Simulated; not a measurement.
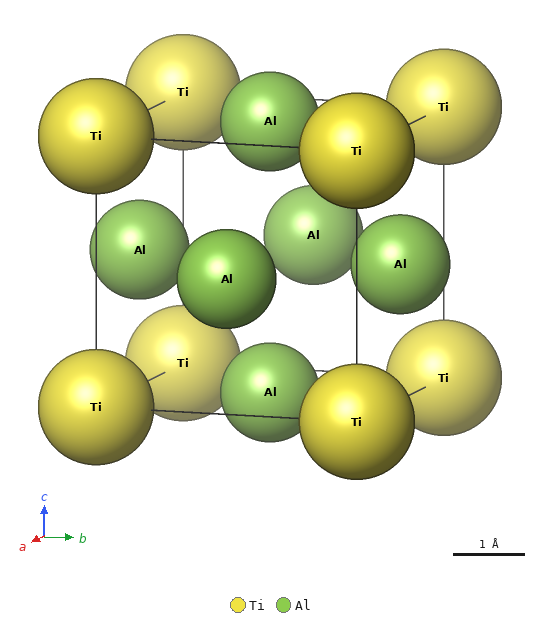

The structure as given in the input (spheres-only view of the cell of the calculation, seen slightly off an axis).

## Run report: TiAl3, single-point calculation

The run: single-point calculation of TiAl3 (Pm-3m, 4 atoms in the cell). Method and program: DFT, LDA, plane waves, PAW, Ueff = 2 eV on Ti d, no spin polarisation.

The structure derives from a Materials Project entry.

The program's output:
```
Ti: projections on atomic orbitals take those of the free atom [Ne] 3s2 3p6 3d2 4s2, of charge +0.00 (hamiltonian.pseudopotentials.projection_atoms); the dataset's partial waves leave at most 4.1e-7 of an orbital's norm unspanned inside its sphere
Al: projections on atomic orbitals take those of the free atom [Ne] 3s2 3p1, of charge +0.00 (hamiltonian.pseudopotentials.projection_atoms); the dataset's partial waves leave at most 3.3e-8 of an orbital's norm unspanned inside its sphere
scf.n_extra_bands = 2 over 11 filled bands (N_el = 21.0): the run solves 13 bands
Engine: dft, x86_64-unknown-linux-gnu
Pseudopotentials: kind: paw
Pseudopotential: Ti, paw, valence charge 12, recommended cutoff 420 eV (normal), Ti.paw
Pseudopotential: Al, paw, valence charge 3, recommended cutoff 420 eV (normal), Al.paw
Functional definition: SPW92
  exchange = slater_x
  correlation = pw_c
Crystal: 4 atoms, lattice volume = 59.925 Å³
Basis set: ecut = 420 eV, 1189 PW (Γ)
Bands: 13, of which v1, the nominal top of the filled ones, is band 11 counted from 1 (10 counted from 0)
Symmetry: 48 space group operations
Space group: Pm-3m (ITA 221), of the structure as read, at distance tolerance 3.9e-5 Å
k-points: 56 of 1000
Non-local potential: Ti, projectors of the file, l = 0: 3, l = 1: 2, l = 2: 3, l = 3: 1
Non-local potential: Al, projectors of the file, l = 0: 2, l = 1: 2, l = 2: 1
PAW form: soft (Blöchl's): semilocal exchange-correlation on the pseudo side does not see the compensation charge
PAW frozen core: Ti, regenerated for the run's functional, and the local potential with it (the file was generated under x = pbe(κ = 0.804, μ = 0.2195149727645171), c = pbe(β = 0.06672455060314922))
PAW frozen core: Al, regenerated for the run's functional, and the local potential with it (the file was generated under x = pbe(κ = 0.804, μ = 0.2195149727645171), c = pbe(β = 0.06672455060314922))
PAW one-centre angular grid: Ti, 590 points (default); XC on 64 Gauss nodes
PAW one-centre angular grid: Al, 110 points (default); XC on 64 Gauss nodes
Initial density: superposition of atomic densities (chi_scale 0.1, normalization cell, long waves kept (reshape's long-wave potential 0.00 eV rms))
Initial wavefunctions: pseudopotential atomic-orbital guess
Functional: x = slater, c = lda
SCF iter   1: F=—  HF=-3990.945736 eV  |F-HF|=—  |Δ(HF+E_count)|=         —  Δρ=2.91e-2  dr2=6.73e-1  ethr=3.10e-3  ⟨swp⟩=5.2  Hψ=4231  notcnv=0
preconditioner: auto → Kerker (q_TF=auto, 2.291 Å⁻¹)  [metal: Δε(μ)=0.045 eV  Ē_g=4.875 eV  σ=0.150 eV  W_gap=0.07  n_scr=18 (ndim 8)  ℏωp=17.3 eV  f_vac=0.000  D(μ)=2.13/eV (n_scr^D=18)]
SCF iter   2: F=—  HF=-3990.779109 eV  |F-HF|=—  |Δ(HF+E_count)|=   1.67e-1  Δρ=1.93e-2  dr2=2.95e-1  ethr=3.10e-3  ⟨swp⟩=1.0  Hψ=1176  notcnv=0
SCF iter   3: F=—  HF=-3990.662178 eV  |F-HF|=—  |Δ(HF+E_count)|=   1.17e-1  Δρ=3.86e-3  dr2=9.66e-3  ethr=1.41e-3  ⟨swp⟩=2.3  Hψ=1112  notcnv=0
SCF iter   4: F=—  HF=-3990.661736 eV  |F-HF|=—  |Δ(HF+E_count)|=   4.42e-4  Δρ=4.11e-3  dr2=1.55e-2  ethr=4.60e-5  ⟨swp⟩=2.1  Hψ=1472  notcnv=0
SCF iter   5: F=—  HF=-3990.659199 eV  |F-HF|=—  |Δ(HF+E_count)|=   2.54e-3  Δρ=3.19e-4  dr2=7.76e-5  ethr=4.60e-5  ⟨swp⟩=2.3  Hψ=1203  notcnv=0
SCF iter   6: F=—  HF=-3990.659191 eV  |F-HF|=—  |Δ(HF+E_count)|=   7.51e-6  Δρ=4.58e-5  dr2=8.06e-7  ethr=3.70e-7  ⟨swp⟩=2.1  Hψ=1168  notcnv=0
SCF iter   7: F=-3990.659191 eV  HF=-3990.659191 eV  |F-HF|=1.49e-8  |Δ(HF+E_count)|=   1.15e-7  Δρ=6.07e-6  dr2=2.56e-8  ethr=4.76e-10  ⟨swp⟩=4.9  Hψ=3229  notcnv=0
SCF 1 converged in 7 iterations: F = -3990.659191 eV  dr2 = 2.56e-8
  greatest PAW one-centre occupation: 0.999 electrons in one spin orbital (limit 2), on the Ti atom at site 0 (counted from 0), in its partial waves of l = 0
```

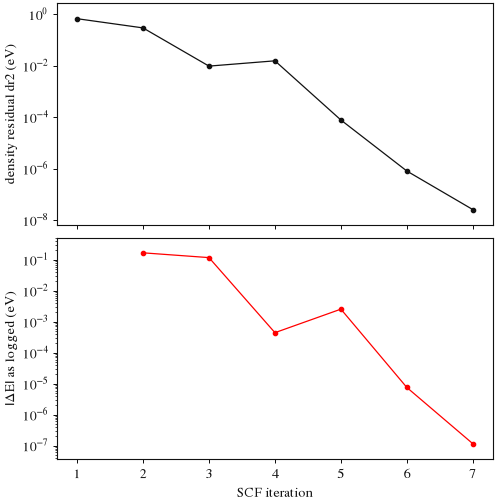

Convergence of the self-consistent field: density residual dr2 and size of the energy change against the SCF iteration. The residual falls almost steadily, with no more than small rises.

```
SCF converged after 7 iterations
Free energy (F): -3990.659191 eV
Harris-Foulkes:  -3990.659191 eV  (|F-HF|=1.49e-8)
Internal energy: -3990.512849 eV  (E = F + TS)
E sigma→0 (E₀):  -3990.586020 eV
Entropy (-TS):   -0.146343 eV (-36.586 meV/atom)
Fermi energy:    10.596918 eV
--- Per-component energies (eV) ---
  E_band       = -139.799120
  E_kinetic    = 348.368961
  E_local      = -1176.209661  (includes V_loc(G=0)·N_el)
  E_nonlocal   = 46.971979
  E_hartree    = 520.186392
  E_xc         = -217.484000
  E_vxc        = -213.133122  (∫ρ·V_xc dr)
  E_hubbard    = -0.088921  (on-site DFT+U / exact-exchange correction)
  E_vhub       = -0.177846  (the Hubbard potential's part of the band-sum identity)
  E_paw        = -2330.711906  (= ΣΔE_a)
  E_vpaw       = -185.997510  (= ΣTr[D̂ρ^β])
  E_aug_tail   = 0.000090  (compensation charges beyond the density's cutoff)
  E_ewald      = -1182.038883
  E_core_change = 0.493100  (= ΣΔE_core)
  E_smearing   = -0.146343  (= −TS)
  E_closure    = 0.000000  (closes the sum)
  Σ components = -3990.659191   (vs F -3990.659191, Δ=0.00e0)
DFT+U double counting: amf (around mean field; hamiltonian.hubbard.double_counting)
--- Forces (eV/Å), atoms counted from 1 ---
  atom   1  Ti     0.00000000     0.00000000     0.00000000
  atom   2  Al     0.00000000     0.00000000     0.00000000
  atom   3  Al     0.00000000     0.00000000    -0.00000000
  atom   4  Al    -0.00000000    -0.00000000     0.00000000
  max |Σ_I F_I| component: 1.62e-30 eV/Å
--- Stress (GPa, compression-positive) ---
       -0.060646       0.000000      -0.000000
        0.000000      -0.060646       0.000000
        0.000000       0.000000      -0.060646
  P = ⅓ Tr σ = -0.0606 GPa (-0.606 kbar)
--- Band table (eV; the first three rows and the last of 56) ---
  k-point 0: bands = ["-45.5777", "-22.2062", "-22.2062", "-22.2062", "-0.3466", "7.5919", "7.5919", "8.4695", "8.4695", "8.4695", "10.6762", "10.6762", "10.6762"]
  k-point 1: bands = ["-45.5776", "-22.2086", "-22.2061", "-22.2061", "-0.2470", "6.8030", "7.6578", "8.4516", "8.4516", "8.9192", "10.6995", "10.7149", "10.7149"]
  k-point 2: bands = ["-45.5773", "-22.2148", "-22.2057", "-22.2057", "0.0491", "5.5686", "7.8461", "8.4021", "8.4021", "9.4820", "10.7619", "10.8394", "10.8394"]
  k-point 55: bands = ["-45.5747", "-22.2247", "-22.2247", "-22.2247", "5.3468", "5.3468", "5.3468", "5.5582", "7.1330", "7.1330", "7.1330", "10.9052", "12.1221"]
Occupation matrices written to [file]
```

This output came from the following input.

Input file:
```yaml
crystal:
  lattice:
    - [3.9132288275, 0.0, 0.0]
    - [0.0, 3.9132288275, 0.0]
    - [0.0, 0.0, 3.9132288275]
  atoms:
    - { symbol: Ti, position: [0.0, 0.0, 0.0] }
    - { symbol: Al, position: [0.5, 0.5, 0.0] }
    - { symbol: Al, position: [0.5, 0.0, 0.5] }
    - { symbol: Al, position: [0.0, 0.5, 0.5] }
basis:
  ecutwfc: 420
kpoints:
  mp_grid: { grid: [10, 10, 10] }
hamiltonian:
  xc: lda
  hubbard: { sites: [{ species: Ti, l: d, u_eff: 2.0 }], double_counting: amf }
scf:
  occupations: { method: fermi_dirac, width: 0.15 }
  n_extra_bands: 2
output:
  forces: true
  eigenvalues: true
  stress: true
```

Command:
```bash
dft run input.yaml --threads 1 --pin off --max-ram 3072MiB --backend cpu --events-out ev --progress --plain --runs-dir out
```

Key numbers:

```json
{"quantity": "outcome", "value": "converged"}
{"quantity": "space group (tolerance 0.01 Å)", "value": "Pm-3m (221)"}
{"quantity": "electrons treated", "value": "21"}
{"quantity": "free energy", "value": "−3990.6592 eV"}
{"quantity": "Fermi energy", "value": "10.597 eV"}
{"quantity": "gap on the k-point mesh", "value": "none (metallic)"}
{"quantity": "pressure", "value": "−0.06 GPa"}
{"quantity": "largest force (length of the vector)", "value": "under 0.001 eV/Å"}
{"quantity": "hardware", "value": "1 thread of Intel Xeon @ 2.50GHz (Skylake/Cascade Lake), 189 GiB of memory available, shared host"}
{"quantity": "wall time", "value": "16 s"}
{"quantity": "peak memory", "value": "0.39 GiB"}
```

Settings chosen away from the usual ones: hamiltonian.hubbard set to {"sites": [{"species": "Ti", "l": "d", "u_eff": 2.0}], "double_counting": "amf"}; scf.n_extra_bands set to 2. Results for this metal are sensitive to the k-point mesh.
